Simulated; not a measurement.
## Ta5N6: single-point calculation (part 1 of 2)

System: Ta5N6 (P6₃/mcm, 22 atoms in the cell).
Method: DFT r2SCAN, scalar-relativistic, plane waves, PAW, spin-polarised.

The structure derives from an entry of the Crystallography Open Database. Figures and captions count atoms from 1; the log counts them from 0 in places.

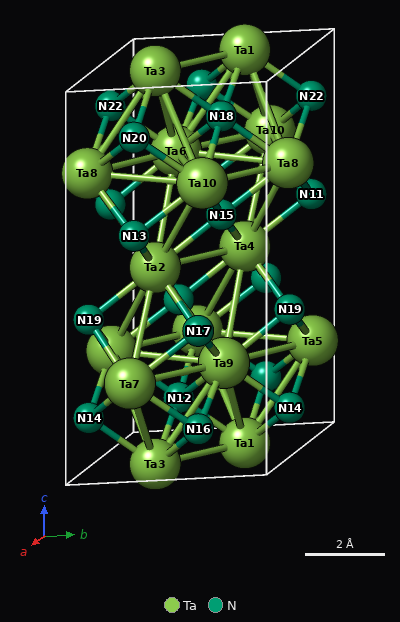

The structure (ball-and-stick view of the cell of the calculation, seen slightly off an axis; atoms are numbered from 1 in the order of the input). An atom can appear more than once, as a periodic image. Near neighbours in the periodic cell (some may lie outside the picture): Ta has 6 N at 2.14 Å and 9 Ta at 2.99 to 3.13 Å; Ta has 6 N at 2.14 to 2.18 Å and 10 Ta at 2.87 to 3.13 Å; N has 5 Ta at 2.14 to 2.18 Å.

### Input file
```yaml
crystal:
  lattice:
    - [5.176, 0.0, 0.0]
    - [-2.588, 4.48254749, 0.0]
    - [0.0, 0.0, 10.353]
  atoms:
    - { symbol: Ta, position: [0.3333333333, 0.6666666667, 0.0], spin: 1.0 }
    - { symbol: Ta, position: [0.6666666667, 0.3333333333, 0.5], spin: 1.0 }
    - { symbol: Ta, position: [0.6666666667, 0.3333333333, 0.0], spin: 1.0 }
    - { symbol: Ta, position: [0.3333333333, 0.6666666667, 0.5], spin: 1.0 }
    - { symbol: Ta, position: [0.32, 0.0, 0.25], spin: 1.0 }
    - { symbol: Ta, position: [0.32, 0.32, 0.75], spin: 1.0 }
    - { symbol: Ta, position: [0.0, 0.32, 0.25], spin: 1.0 }
    - { symbol: Ta, position: [0.68, 0.0, 0.75], spin: 1.0 }
    - { symbol: Ta, position: [0.68, 0.68, 0.25], spin: 1.0 }
    - { symbol: Ta, position: [0.0, 0.68, 0.75], spin: 1.0 }
    - { symbol: "N", position: [0.34, 0.0, 0.625] }
    - { symbol: "N", position: [0.34, 0.34, 0.125] }
    - { symbol: "N", position: [0.0, 0.34, 0.625] }
    - { symbol: "N", position: [0.66, 0.0, 0.125] }
    - { symbol: "N", position: [0.66, 0.66, 0.625] }
    - { symbol: "N", position: [0.0, 0.66, 0.125] }
    - { symbol: "N", position: [0.0, 0.66, 0.375] }
    - { symbol: "N", position: [0.66, 0.66, 0.875] }
    - { symbol: "N", position: [0.66, 0.0, 0.375] }
    - { symbol: "N", position: [0.0, 0.34, 0.875] }
    - { symbol: "N", position: [0.34, 0.34, 0.375] }
    - { symbol: "N", position: [0.34, 0.0, 0.875] }
basis:
  ecutwfc: 500
kpoints:
  mp_grid: { grid: [6, 6, 2] }
hamiltonian:
  xc: r2scan
scf:
  occupations: { method: gaussian, width: 0.1 }
  lower_state_search: "off"
output:
  forces: true
  stress: true
  eigenvalues: true
  populations: true
magnetization:
  spin_polarized: true
```

Machine: 4 threads of Intel Xeon (Granite Rapids), 32 GiB of memory available, shared host.

Run as:
```bash
dft run input.yaml --threads 4 --pin off --max-ram 10240MiB --backend cpu --events-out ev --progress --plain --runs-dir out
```

### Log
```
Engine: dft, x86_64-unknown-linux-gnu
Pseudopotentials: kind: paw
Pseudopotential: Ta, paw, valence charge 13, recommended cutoff 500 eV (meta_gga), Ta.paw
Pseudopotential: N, paw, valence charge 5, recommended cutoff 500 eV (meta_gga), N.paw
Functional definition: r2SCAN
  parameter k0 = 0.174
  parameter k1 = 0.065
  parameter a1 = 4.9479
  exchange = r2scan_x(k0 = k0, k1 = k1, a1 = a1)
  correlation = r2scan_c
Crystal: 22 atoms, lattice volume = 240.207 Å³
Basis set: ecut = 500 eV, 6061 PW (Γ), exchange–correlation on 160×160×320 points (64 copies of the dense FFT grid, shifted against one another)
Bands: 122, of which v1, the nominal top of the filled ones, is band 95 counted from 1 (94 counted from 0)
Symmetry: 24 space group operations
Space group: P63/mcm (ITA 193), of the structure as read, at distance tolerance 6.2e-5 Å
Magnetic group: BNS 193.253 (UNI 1483), of the structure as read, at distance tolerance 6.2e-5 Å
k-points: 14 of 72
Non-local potential: Ta, projectors of the file, l = 0: 3, l = 1: 2, l = 2: 2, l = 3: 1
Non-local potential: N, projectors of the file, l = 0: 2, l = 1: 2, l = 2: 1
PAW form: soft (Blöchl's): semilocal exchange-correlation on the pseudo side does not see the compensation charge
PAW frozen core: Ta, regenerated for the run's functional (the file was generated under x = pbe(κ = 0.804, μ = 0.2195149727645171), c = pbe(β = 0.06672455060314922))
PAW frozen core: N, regenerated for the run's functional (the file was generated under x = pbe(κ = 0.804, μ = 0.2195149727645171), c = pbe(β = 0.06672455060314922))
PAW one-centre angular grid: Ta, 590 points (default); XC on 160 Gauss nodes
PAW one-centre angular grid: N, 302 points (default); XC on 160 Gauss nodes
Initial density: superposition of atomic densities (chi_scale 0.1, normalization cell, long waves kept (reshape's long-wave potential 0.03 eV rms))
Starting moments: Σ|m| = 10 μB on 10 of 22 sites
Initial wavefunctions: pseudopotential atomic-orbital guess
Functional: x = r2scan, c = r2scan; τ floored in thin density (d = 2e-4 eV/Å³)
SCF iter   1: F=-104079.446149 eV  HF=-104088.620167 eV  |F-HF|=9.17e0  |Δ(HF+E_count)|=         —  Δρ=5.16e-2 (↑5.13e-2 ↓5.16e-2)  dr2=1.85e1  dr2_τ=1.06e0  dr2_m=2.90e0  M=1.503 μB ∫|m|=2.163 μB  β_m=0.30  ethr=3.10e-3  ⟨swp⟩=6.8  Hψ=14095  notcnv=0
preconditioner: auto → Kerker (q_TF=auto, 2.624 Å⁻¹)  [metal: Δε(μ)=0.026 eV  Ē_g=11.281 eV  σ=0.100 eV  W_gap=0.14  n_scr=68 (ndim 8)  ℏωp=25.1 eV  f_vac=0.001  D(μ)=5.16/eV (n_scr^D=36)]
spin=Collinear: Kerker preconditioning applied to the charge; magnetization (m = ρ↑ − ρ↓) channel mixes plain (no charge-response kernel on spin).
SCF iter   2: F=-104085.324966 eV  HF=-104088.784262 eV  |F-HF|=3.46e0  |Δ(HF+E_count)|=   1.64e-1  Δρ=3.69e-2 (↑3.50e-2 ↓3.69e-2)  dr2=8.37e0  dr2_τ=8.51e-2  dr2_m=1.48e0  M=1.345 μB ∫|m|=1.959 μB  β_m=0.30  ethr=3.10e-3  ⟨swp⟩=2.3  Hψ=5548  notcnv=0  defer=533  κ⁻¹=1.0e0(r=1)
SCF iter   3: F=-104088.820532 eV  HF=-104088.892644 eV  |F-HF|=7.21e-2  |Δ(HF+E_count)|=   1.08e-1  Δρ=2.47e-2 (↑1.96e-2 ↓2.47e-2)  dr2=1.57e0  dr2_τ=8.14e-2  dr2_m=7.56e-1  M=1.236 μB ∫|m|=1.727 μB  β_m=0.30  ethr=3.10e-3  ⟨swp⟩=3.0  Hψ=5087  notcnv=0  defer=536  κ⁻¹=3.5e-3(r=2)
SCF iter   4: F=-104089.278666 eV  HF=-104089.243920 eV  |F-HF|=3.47e-2  |Δ(HF+E_count)|=   3.51e-1  Δρ=1.52e-2 (↑1.52e-2 ↓1.40e-2)  dr2=4.12e-1  dr2_τ=1.67e-2  dr2_m=4.03e-1  M=1.081 μB ∫|m|=1.507 μB  β_m=0.30  ethr=8.28e-4  ⟨swp⟩=2.4  Hψ=5469  notcnv=0  defer=540  κ⁻¹=1.1e-3(r=3)
SCF iter   5: F=-104089.402560 eV  HF=-104089.326787 eV  |F-HF|=7.58e-2  |Δ(HF+E_count)|=   8.29e-2  Δρ=1.05e-2 (↑9.94e-3 ↓1.05e-2)  dr2=1.59e-1  dr2_τ=5.91e-3  dr2_m=2.13e-1  M=0.990 μB ∫|m|=1.342 μB  β_m=0.30  ethr=2.17e-4  ⟨swp⟩=2.0  Hψ=4755  notcnv=0  defer=540  κ⁻¹=9.6e-4(r=4)
SCF iter   6: F=-104089.447468 eV  HF=-104089.380585 eV  |F-HF|=6.69e-2  |Δ(HF+E_count)|=   5.38e-2  Δρ=7.41e-3 (↑7.30e-3 ↓7.41e-3)  dr2=2.76e-2  dr2_τ=2.34e-3  dr2_m=1.15e-1  M=0.908 μB ∫|m|=1.191 μB  β_m=0.30  ethr=8.39e-5  ⟨swp⟩=2.0  Hψ=4333  notcnv=0  defer=540  κ⁻¹=8.6e-6(r=5)
SCF iter   7: F=-104089.430783 eV  HF=-104089.429322 eV  |F-HF|=1.46e-3  |Δ(HF+E_count)|=   4.87e-2  Δρ=6.24e-3 (↑5.27e-3 ↓6.24e-3)  dr2=6.05e-2  dr2_τ=1.37e-3  dr2_m=6.33e-2  M=0.831 μB ∫|m|=1.066 μB  β_m=0.50  ethr=1.45e-5  ⟨swp⟩=2.0  Hψ=4587  notcnv=0  defer=540
Mixer restart at iter 7: flushing history
spin-set hold released at iteration 7 (site moments contracting): the magnetisation degrees of freedom join the quasi-Newton model from the next iteration; the mixer history was flushed
SCF iter   8: F=-104089.461823 eV  HF=-104089.456694 eV  |F-HF|=5.13e-3  |Δ(HF+E_count)|=   2.74e-2  Δρ=3.65e-3 (↑3.08e-3 ↓3.65e-3)  dr2=1.92e-2  dr2_τ=6.46e-4  dr2_m=2.18e-2  M=0.724 μB ∫|m|=0.890 μB  β_m=1.20  ethr=1.45e-5  ⟨swp⟩=1.6  Hψ=4204  notcnv=0  defer=539  κ⁻¹=1.0e0(r=1)
SCF iter   9: F=-104089.479461 eV  HF=-104089.476510 eV  |F-HF|=2.95e-3  |Δ(HF+E_count)|=   1.98e-2  Δρ=8.51e-4 (↑7.73e-4 ↓8.51e-4)  dr2=2.38e-3  dr2_τ=1.60e-4  dr2_m=7.39e-4  M=0.444 μB ∫|m|=0.484 μB  β_m=1.20  ethr=1.01e-5  ⟨swp⟩=2.0  Hψ=4394  notcnv=0  defer=539  κ⁻¹=2.8e-2(r=2)
SCF iter  10: F=-104089.482176 eV  HF=-104089.480354 eV  |F-HF|=1.82e-3  |Δ(HF+E_count)|=   3.84e-3  Δρ=5.44e-4 (↑4.87e-4 ↓5.44e-4)  dr2=1.11e-3  dr2_τ=4.74e-5  dr2_m=2.43e-4  M=0.290 μB ∫|m|=0.308 μB  β_m=1.20  ethr=1.25e-6  ⟨swp⟩=2.1  Hψ=5718  notcnv=0  defer=539  κ⁻¹=6.7e-3(r=3)
SCF iter  11: F=-104089.483784 eV  HF=-104089.483228 eV  |F-HF|=5.56e-4  |Δ(HF+E_count)|=   2.87e-3  Δρ=1.91e-4 (↑1.67e-4 ↓1.91e-4)  dr2=2.40e-4  dr2_τ=6.76e-6  dr2_m=2.29e-5  M=0.077 μB ∫|m|=0.083 μB  β_m=1.20  ethr=5.82e-7  ⟨swp⟩=2.8  Hψ=6209  notcnv=0  defer=539  κ⁻¹=1.2e-3(r=4)
SCF iter  12: F=-104089.483903 eV  HF=-104089.483776 eV  |F-HF|=1.27e-4  |Δ(HF+E_count)|=   5.48e-4  Δρ=7.80e-5 (↑7.17e-5 ↓7.80e-5)  dr2=7.81e-5  dr2_τ=6.54e-7  dr2_m=1.76e-6  M=-0.011 μB ∫|m|=0.012 μB  β_m=0.76  ethr=1.26e-7  ⟨swp⟩=2.6  Hψ=6084  notcnv=0  defer=537  κ⁻¹=1.9e-4(r=5)
SCF iter  13: F=-104089.484004 eV  HF=-104089.483973 eV  |F-HF|=3.05e-5  |Δ(HF+E_count)|=   1.98e-4  Δρ=6.31e-5 (↑5.39e-5 ↓6.31e-5)  dr2=4.12e-5  dr2_τ=2.54e-7  dr2_m=2.18e-6  M=-0.017 μB ∫|m|=0.018 μB  β_m=1.20  ethr=4.11e-8  ⟨swp⟩=2.1  Hψ=5182  notcnv=0  defer=537  κ⁻¹=8.7e-5(r=6)
SCF iter  14: F=-104089.484011 eV  HF=-104089.483980 eV  |F-HF|=3.10e-5  |Δ(HF+E_count)|=   6.85e-6  Δρ=2.84e-5 (↑2.84e-5 ↓2.48e-5)  dr2=8.37e-6  dr2_τ=9.86e-8  dr2_m=4.00e-7  M=-0.015 μB ∫|m|=0.016 μB  β_m=0.80  ethr=2.17e-8  ⟨swp⟩=2.0  Hψ=5355  notcnv=0  defer=537  κ⁻¹=1.2e-5(r=7)
SCF iter  15: F=-104089.484016 eV  HF=-104089.483991 eV  |F-HF|=2.47e-5  |Δ(HF+E_count)|=   1.07e-5  Δρ=1.56e-5 (↑1.56e-5 ↓1.56e-5)  dr2=2.91e-6  dr2_τ=2.75e-8  dr2_m=1.01e-7  M=-0.006 μB ∫|m|=0.007 μB  β_m=0.68  ethr=4.41e-9  ⟨swp⟩=2.0  Hψ=5564  notcnv=0  defer=537  κ⁻¹=6.0e-6(r=8)
SCF iter  16: F=-104089.484018 eV  HF=-104089.484013 eV  |F-HF|=4.46e-6  |Δ(HF+E_count)|=   2.23e-5  Δρ=1.02e-5 (↑8.31e-6 ↓1.02e-5)  dr2=7.90e-7  dr2_τ=8.92e-9  dr2_m=2.92e-8  M=-0.001 μB ∫|m|=0.002 μB  β_m=0.91  ethr=1.53e-9  ⟨swp⟩=2.0  Hψ=5422  notcnv=0  defer=537  κ⁻¹=2.2e-6(r=8)
SCF iter  17: F=-104089.484018 eV  HF=-104089.484018 eV  |F-HF|=1.61e-7  |Δ(HF+E_count)|=   4.69e-6  Δρ=5.89e-6 (↑5.89e-6 ↓5.38e-6)  dr2=2.78e-7  dr2_τ=3.74e-9  dr2_m=7.95e-9  M=0.001 μB ∫|m|=0.001 μB  β_m=0.72  ethr=4.16e-10  ⟨swp⟩=2.0  Hψ=5566  notcnv=0  defer=537  κ⁻¹=3.5e-5(r=8)
SCF iter  18: F=-104089.484018 eV  HF=-104089.484018 eV  |F-HF|=4.19e-7  |Δ(HF+E_count)|=   1.72e-7  Δρ=2.71e-6 (↑2.71e-6 ↓2.35e-6)  dr2=2.45e-8  dr2_τ=5.52e-10  dr2_m=8.00e-9  M=0.001 μB ∫|m|=0.001 μB  β_m=1.20  ethr=5.26e-11  ⟨swp⟩=14.5  Hψ=17415  notcnv=0  κ⁻¹=9.9e-6(r=8)
SCF iter  19: F=-104089.484018 eV  HF=-104089.484018 eV  |F-HF|=2.69e-7  |Δ(HF+E_count)|=   1.74e-7  Δρ=1.18e-6 (↑1.18e-6 ↓1.16e-6)  dr2=5.76e-9  dr2_τ=1.97e-10  dr2_m=2.76e-10  M=0.001 μB ∫|m|=0.001 μB  β_m=1.20  ethr=1.29e-11  ⟨swp⟩=4.0  Hψ=10067  notcnv=0  κ⁻¹=3.3e-5(r=8)
SCF iter  20: F=-104089.484018 eV  HF=-104089.484018 eV  |F-HF|=8.84e-8  |Δ(HF+E_count)|=   1.93e-7  Δρ=8.31e-7 (↑7.98e-7 ↓8.31e-7)  dr2=2.35e-9  dr2_τ=9.24e-11  dr2_m=1.76e-10  M=0.000 μB ∫|m|=0.001 μB  ethr=3.03e-12  ⟨swp⟩=3.0  Hψ=8593  notcnv=0
WARN: the starting moments were not kept: the SCF closed with an absolute magnetisation of 5.1e-4 μB, where they sum to 10 μB in size (10 sites). That is at most 0.1 of that sum. Measured as dr2_m measures the in/out step, that magnetisation stands 9.4e-9 eV from none, at or under the dr2_threshold of 1.0e-7 eV: it is no larger than a step whose dr2_m would equal this threshold. The system may hold no moment; this SCF shows only that its start led to no more than that. To try another start: raise the starting moments (crystal.atoms[].spin, magnetization.per_species, magnetization.initial_magnetization, or on a non-collinear deck that types none of these the spinor_matrix: blocks that start its atoms; where the total moment is fixed, keep their sum and leave initial_magnetization as it is; typed ones take the place of any that the run laid by itself, positive ones on a crystal's lanthanoids without a Hubbard term where scf.initial_density.shell_occupations: [] is typed) or, if the notice of its spin-set hold's release reads "site moments contracting" or "site moments show no strong build", lengthen the hold (scf.mixing.spin_hold: { on: { confirm: 4 } }). Each may lead to a state that holds a moment. A second SCF, from the converged charge density, with the starting moments and any scf.initial_density.shell_occupations laid on it anew, would have followed, and was not run: the deck does not ask for one (magnetization.retry_lost_moments is false, the default). To let it run, set magnetization.retry_lost_moments: true and run the deck again, where that key's refused combinations let it; where memory then withholds it, that run's warning says so.
SCF 1 converged in 20 iterations: F = -104089.484018 eV  dr2 = 2.35e-9
  greatest PAW one-centre occupation: 0.998 electrons in one spin orbital (limit 2), on the Ta atom at site 9 (counted from 0), in its partial waves of l = 0
```

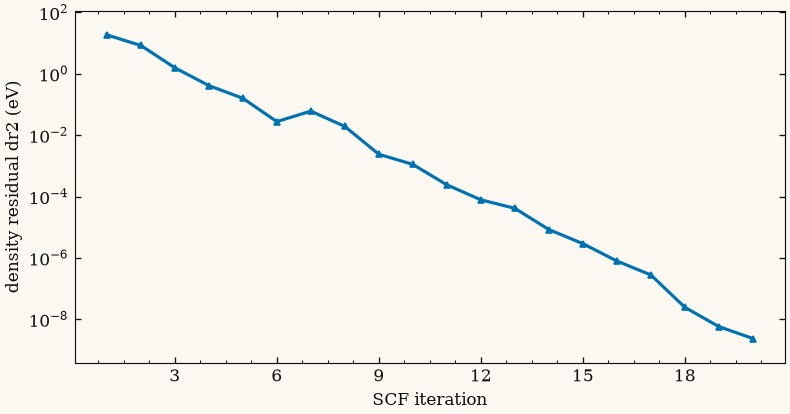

Convergence of the self-consistent field: density residual dr2 against the SCF iteration. The residual comes down, with one marked jump up, by a factor of about 2, at step 7.

```
this state was not tested for a lower state beside it, because the mixer in use, unlike msr1, does not test its closes by its own steps (another_mixer; see scf.mixing.algorithm and scf.lower_state_search)
SCF converged after 20 iterations
Magnetization: 0.0005 μB (95.0002 up, 94.9998 down)
Absolute magnetization: 0.0005 μB (∫|ρ↑−ρ↓|, with the PAW one-centre terms)
Spin contamination: 0.0000 ħ² per cell (⟨S²⟩ above its minimum at these occupations)
Per-site moments (μB) at R_I (Å): [(4.6099337650433675e-5, 0.8840587976983585), (4.6099337650443514e-5, 0.8840587976983587), (4.6099337650438e-5, 0.8840587976983583), (4.609933765051604e-5, 0.8840587976983588), (1.7544186681760404e-6, 0.8847460643166888), (1.7544186681109728e-6, 0.8847460643166888), (1.7544186681477827e-6, 0.8847460643166888), (1.7544186682725632e-6, 0.8847460643166887), (1.754418668138953e-6, 0.8847460643166888), (1.7544186681346016e-6, 0.8847460643166887), (6.499530656557676e-6, 0.8840587976983588), (6.499530656365001e-6, 0.8840587976983588), (6.4995306565094975e-6, 0.8840587976983587), (6.499530656502372e-6, 0.8840587976983587), (6.499530656436794e-6, 0.8840587976983588), (6.499530656472426e-6, 0.8840587976983587), (6.499530656457024e-6, 0.8840587976983588), (6.499530656372386e-6, 0.8840587976983587), (6.499530656603667e-6, 0.8840587976983588), (6.499530656390355e-6, 0.8840587976983583), (6.499530656410364e-6, 0.884058797698359), (6.4995306564543455e-6, 0.8840587976983585)]
Free energy (F): -104089.484018 eV
Harris-Foulkes:  -104089.484018 eV  (|F-HF|=8.84e-8)
Internal energy: -104089.439432 eV  (E = F + TS)
E sigma→0 (E₀):  -104089.461725 eV
Entropy (-TS):   -0.044586 eV (-2.027 meV/atom)
Fermi energy:    19.120062 eV
--- Per-component energies (eV) ---
  E_band       = -921.889242
  E_kinetic    = 5282.566615
  E_local      = -7801.640865  (includes V_loc(G=0)·N_el)
  E_nonlocal   = 688.081931
  E_hartree    = 2721.326650
  E_xc         = -2777.770239
  E_vxc        = -3255.534539  (∫ρ·V_xc dr)
  E_paw        = -85780.902715  (= ΣΔE_a)
  E_vpaw       = -1446.732552  (= ΣTr[D̂ρ^β])
  E_aug_tail   = 0.001081  (compensation charges beyond the density's cutoff)
  E_vtau       = 168.717276  (kinetic-family band-sum trace: ∫τ·v_τ [+ j·A + Jᵃ·Aᵃ] dr)
  E_ewald      = -16413.184313
  E_core_change = -7.917578  (= ΣΔE_core)
  E_smearing   = -0.044586  (= −TS)
  E_closure    = 0.000000  (closes the sum)
  Σ components = -104089.484018   (vs F -104089.484018, Δ=0.00e0)
```

The r2SCAN single point behind this (22 atoms in its input) needed 26 s (wall time) on 4 threads of Intel Xeon 6975P-C (Granite Rapids). The machine was shared, and the program was a development build.
